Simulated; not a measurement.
# AlGaAs2: the cost of one run

Method: DFT PBEsol, scalar-relativistic, plane waves, PAW.

1 further run of the same task is left out (set aside as unsound or not needed).

### Step 1. The system as given

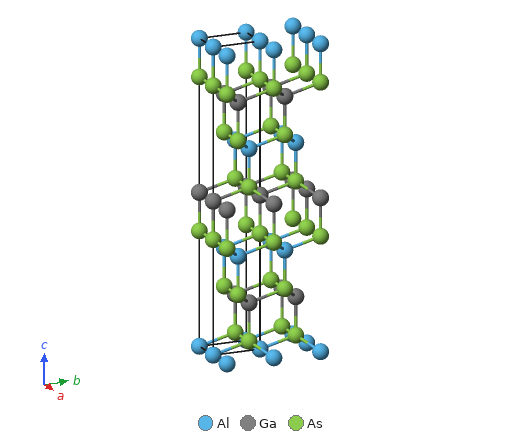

The starting structure, seen slightly off an axis (aluminium blue, gallium grey, arsenic green). 2×2×1 cells are drawn. Atoms on the faces are drawn again on the opposite ones. The cell drawn here is the conventional one.

Structure file:

```
Al Ga As
1.0
     2.00427    1.15717    6.54431
    -2.00427    1.15717    6.54431
     0.00000   -2.31433    6.54431
Al Ga As
1 1 2
Direct
  0.99977 0.99977 0.99977
  0.50013 0.50013 0.50013
  0.12500 0.12500 0.12500
  0.62509 0.62509 0.62509
```

It goes back to an entry of the Materials Project, which need not be the stable form.

This cell was relaxed beforehand with the same method: volume 22.77 Å³/atom, gap on the mesh 0.82 eV.

Its energy, with the smearing taken to zero, is -13895.2905 eV for the 4-atom cell on a 12×12×12 mesh; differences below count from it.

### Step 2. Cell: atoms packed at random at 1.16 times the crystal's volume

2 Al, 2 Ga, 4 As were thrown into a skewed cell at random, at 1.16 times a reference volume of the solid, and pushed apart as soft spheres.

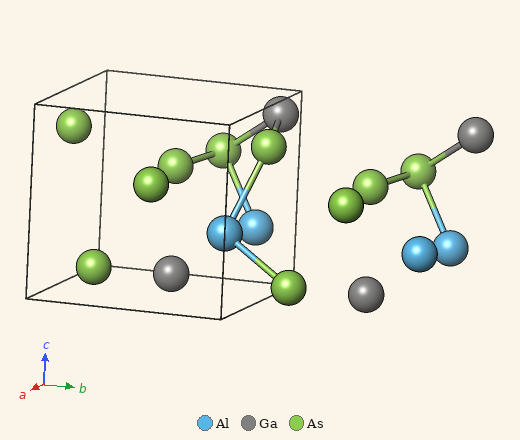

As built, seen slightly off an axis (aluminium blue, gallium grey, arsenic green). 1×2×1 cells are drawn; atoms on the faces stand again on the opposite ones.

### Step 3. Relaxation without symmetry, coarse mesh

A cheap relaxation: coarse mesh, no symmetry, loose thresholds.

Input file input.yaml:

```yaml
crystal:
  lattice:
    - [6.311727, -0.350623, -0.406736]
    - [-0.350623, 5.897983, -0.162337]
    - [-0.406736, -0.162337, 5.726317]
  atoms:
    - { symbol: Al, position: [0.1961484176, 0.8650387959, 0.319296815] }
    - { symbol: Al, position: [0.6575922983, 0.8761332204, 0.3705838269] }
    - { symbol: Ga, position: [0.1568408374, 0.9542292723, 0.9037735228] }
    - { symbol: Ga, position: [0.3891777029, 0.5150505847, 0.0775018699] }
    - { symbol: As, position: [0.3454629083, 0.4968414763, 0.6214112179] }
    - { symbol: As, position: [0.8023470899, 0.2670186626, 0.1579490369] }
    - { symbol: As, position: [0.0007048716, 0.6128572074, 0.6534268656] }
    - { symbol: As, position: [0.5213615181, 0.0318885438, 0.8085521691] }
  symmetry: { detect: false }
basis:
  ecutwfc: 420
kpoints:
  mp_grid: { grid: [2, 2, 2], shift: [0.5, 0.5, 0.5] }
hamiltonian:
  xc: pbesol
scf:
  occupations: { method: gaussian, width: 0.1 }
  lower_state_search: "off"
output:
  forces: true
  stress: true
  eigenvalues: true
relax:
  adjacent_minimum: "off"
  f_tol: 0.04
  max_steps: 70
  cell: { stress_tol: 0.3 }
```

Command:

```bash
$ dft run input.yaml --threads 2 --pin off --max-ram 5120MiB --backend cpu --events-out ev --progress --plain --runs-dir out
```

**Question.** How long does this run take on 2 threads of Intel Xeon at 2.70GHz, shared host, and how much memory does it need?

About 3.1 min, with a peak of 0.52 GiB.
